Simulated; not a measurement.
## Run report: Al, single-point calculation

Al (C2/m, 2 atoms in the cell), computed with DFT PBE, scalar-relativistic, plane waves, PAW, no spin polarisation.

The structure derives from an entry of the Crystallography Open Database. It belongs to a series of runs on one base structure; here: band edges of the strained film's bulk. Figures and captions count atoms from 1; the log counts them from 0 in places.

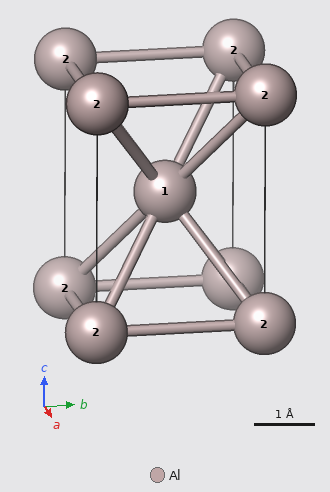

**Figure 1.** The structure (ball-and-stick view of the reduced cell, seen slightly off an axis; atoms are numbered from 1 in the order of the input). Near neighbours in the crystal (not all of them lie inside the picture): Al has 12 Al at 2.84 to 2.89 Å.

**Results in brief**

| quantity | value |
| --- | --- |
| outcome | converged |
| space group (tolerance 0.01 Å) | C2/m (12) |
| electrons treated | 6 |
| free energy | −1075.0039 eV |
| Fermi energy | 7.942 eV |
| gap on the k-point mesh | none (metallic) |
| pressure | −0.06 GPa |
| largest force (length of the vector) | under 0.001 eV/Å |
| hardware | 4 threads of AMD EPYC (Zen 3), 189 GiB of memory available, shared host |
| wall time | 6.6 s (CPU time 17 s) |
| peak memory | 0.47 GiB |

**Input file**
```yaml
crystal:
  lattice:
    - [4.0623039782, -8.0e-10, 0.0490772456]
    - [-1.1e-09, 5.745384615, 1.84e-07]
    - [-2.0140064048, 1.4363461997, 1.3932506839]
  atoms:
    - { symbol: Al, position: [0.0, 0.5, 0.0] }
    - { symbol: Al, position: [0.0, 0.0, 0.0] }
basis:
  ecutwfc: 420
kpoints:
  mp_grid: { grid: [9, 6, 24] }
hamiltonian:
  xc: pbe
scf:
  occupations: { method: gaussian, width: 0.1 }
output:
  forces: true
  stress: true
  eigenvalues: true
```

Run as:
```bash
dft run input.yaml --threads 4 --pin off --max-ram 10240MiB --backend cpu --events-out ev --progress --plain --runs-dir out
```

**Log**
```
basis.fft_grid_basis auto: the FFT boxes are laid along the combinations [[1, 0, 1], [-1, 1, -2], [0, 0, 1]] of the cell's own vectors, 2.888, 4.037 and 2.839 Å long. The dense box has 20×30×20 points. Along the cell's own vectors, as sized, it would have 30×40×20, 2.00 times as many. basis.fft_grid_basis: typed keeps the cell's own vectors: state it where this run's energies or levels are differenced outside the engine with another run's, or held beside a run that keeps those vectors.
Engine: dft, x86_64-unknown-linux-gnu
Pseudopotentials: kind: paw
Pseudopotential: Al, paw, valence charge 3, recommended cutoff 420 eV (normal), Al.paw
Functional definition: PBE
  parameter kappa = 0.804
  parameter beta = 0.06672455060314922
  exchange = pbe_x(kappa = kappa, mu = beta*pi^2/3)
  correlation = pbe_c(beta = beta)
Crystal: 2 atoms, lattice volume = 33.086 Å³
Basis set: ecut = 420 eV, 659 PW (Γ), FFT grids on a1+a3, −a1+a2−2a3, a3, exchange–correlation on 40×60×40 points (8 copies of the dense FFT grid, shifted against one another)
Bands: 7, of which v1, the nominal top of the filled ones, is band 3 counted from 1 (2 counted from 0)
Symmetry: 4 space group operations
Space group: C2/m (ITA 12), of the structure as read, at distance tolerance 3.2e-5 Å
k-points: 650 of 1296
Non-local potential: Al, projectors of the file, l = 0: 2, l = 1: 2, l = 2: 1
PAW form: soft (Blöchl's): semilocal exchange-correlation on the pseudo side does not see the compensation charge
PAW one-centre angular grid: Al, 110 points (default); XC on 64 Gauss nodes
Initial density: superposition of atomic densities (neutral atoms: chi_scale 0, normalization atom), corrected by the library's trained network
Initial wavefunctions: pseudopotential atomic-orbital guess
Functional: x = pbe(κ = 0.804, μ = 0.2195149727645171), c = pbe(β = 0.06672455060314922)
SCF iter   1: F=—  HF=-1075.003717 eV  |F-HF|=—  |Δ(HF+E_count)|=         —  Δρ=6.15e-4  dr2=8.83e-5  ethr=1.77e-3  ⟨swp⟩=5.0  Hψ=36108  notcnv=0
preconditioner: auto → none  [metal: Δε(μ)=0.024 eV  Ē_g=8.974 eV  σ=0.100 eV  W_gap=0.14  n_scr=2 (ndim 8)  ℏωp=15.8 eV  f_vac=0.000  D(μ)=0.99/eV (n_scr^D=6)  sad-step TF]
SCF iter   2: F=—  HF=-1075.003905 eV  |F-HF|=—  |Δ(HF+E_count)|=   1.87e-4  Δρ=3.63e-4  dr2=3.35e-5  ethr=1.47e-6  ⟨swp⟩=1.8  Hψ=10495  notcnv=0
SCF iter   3: F=—  HF=-1075.003916 eV  |F-HF|=—  |Δ(HF+E_count)|=   1.09e-5  Δρ=2.13e-5  dr2=1.07e-7  ethr=5.58e-7  ⟨swp⟩=1.5  Hψ=5126  notcnv=0
iter 4 did not close the SCF: its close was put off for the readings that it lacked (scf_convergence_deferred on its scf_iter line)
SCF iter   4: F=-1075.003916 eV  HF=-1075.003916 eV  |F-HF|=2.59e-9  |Δ(HF+E_count)|=   4.65e-8  Δρ=3.69e-6  dr2=2.62e-9  ethr=1.78e-9  ⟨swp⟩=2.3  Hψ=6352  notcnv=0
iter 5 did not close the SCF: its close was put off for the readings that it lacked (scf_convergence_deferred on its scf_iter line)
SCF iter   5: F=-1075.003916 eV  HF=-1075.003916 eV  |F-HF|=7.50e-12  |Δ(HF+E_count)|=   2.77e-9  Δρ=3.29e-7  dr2=2.24e-11  ethr=4.37e-11  ⟨swp⟩=2.0  Hψ=6401  notcnv=0
SCF iter   6: F=-1075.003916 eV  HF=-1075.003916 eV  |F-HF|=4.55e-13  |Δ(HF+E_count)|=  8.64e-12  Δρ=2.44e-8  dr2=1.68e-13  ethr=1.00e-12  ⟨swp⟩=1.4  Hψ=12444  notcnv=0
SCF 1 converged in 6 iterations: F = -1075.003916 eV  dr2 = 1.68e-13
  greatest PAW one-centre occupation: 0.447 electrons in one spin orbital (limit 2), on the Al atom at site 1 (counted from 0), in its partial waves of l = 0
SCF converged after 6 iterations
Free energy (F): -1075.003916 eV
Harris-Foulkes:  -1075.003916 eV  (|F-HF|=4.55e-13)
Internal energy: -1074.998951 eV  (E = F + TS)
E sigma→0 (E₀):  -1075.001433 eV
Entropy (-TS):   -0.004965 eV (-2.483 meV/atom)
Fermi energy:    7.941828 eV
--- Per-component energies (eV) ---
  E_band       = 21.015936
  E_kinetic    = 45.454742
  E_local      = 19.679089  (includes V_loc(G=0)·N_el)
  E_nonlocal   = 20.648642
  E_hartree    = 0.210220
  E_xc         = -79.432483
  E_vxc        = -57.871667  (∫ρ·V_xc dr)
  E_paw        = -934.667365  (= ΣΔE_a)
  E_vpaw       = -7.315305  (= ΣTr[D̂ρ^β])
  E_aug_tail   = -0.000004  (compensation charges beyond the density's cutoff)
  E_ewald      = -146.891790
  E_smearing   = -0.004965  (= −TS)
  E_closure    = 0.000000  (closes the sum)
  Σ components = -1075.003916   (vs F -1075.003916, Δ=0.00e0)
--- Forces (eV/Å), atoms counted from 1 ---
  atom   1  Al     0.00000000     0.00000000     0.00000000
  atom   2  Al     0.00000000     0.00000000     0.00000000
  max |Σ_I F_I| component: 0.00e0 eV/Å
--- Stress (GPa, compression-positive) ---
       -0.466856       0.000002      -0.000778
        0.000002       0.292913      -0.000005
       -0.000778      -0.000005      -0.010253
  P = ⅓ Tr σ = -0.0614 GPa (-0.614 kbar)
--- Band table (eV; the first three rows and the last of 650) ---
  k-point 0: bands = ["-3.1924", "5.0360", "6.3591", "13.1000", "13.1593", "13.7801", "16.9290"]
  k-point 1: bands = ["-3.0646", "4.2093", "7.4151", "11.9511", "13.0802", "14.8357", "17.5444"]
  k-point 2: bands = ["-2.6819", "3.1689", "9.1346", "10.9152", "12.3396", "16.4557", "16.5542"]
  k-point 649: bands = ["1.6803", "2.1181", "4.9631", "5.4601", "17.0730", "17.8837", "18.0440"]
```

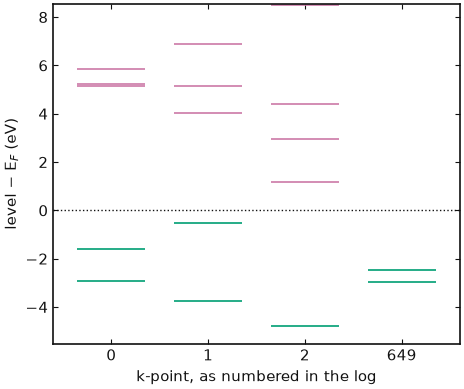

**Figure 2.** Kohn–Sham levels near the Fermi level (dotted) at the few k-points that the log prints; levels within 0.02 eV of each other stand side by side. The system is metallic on the full mesh.
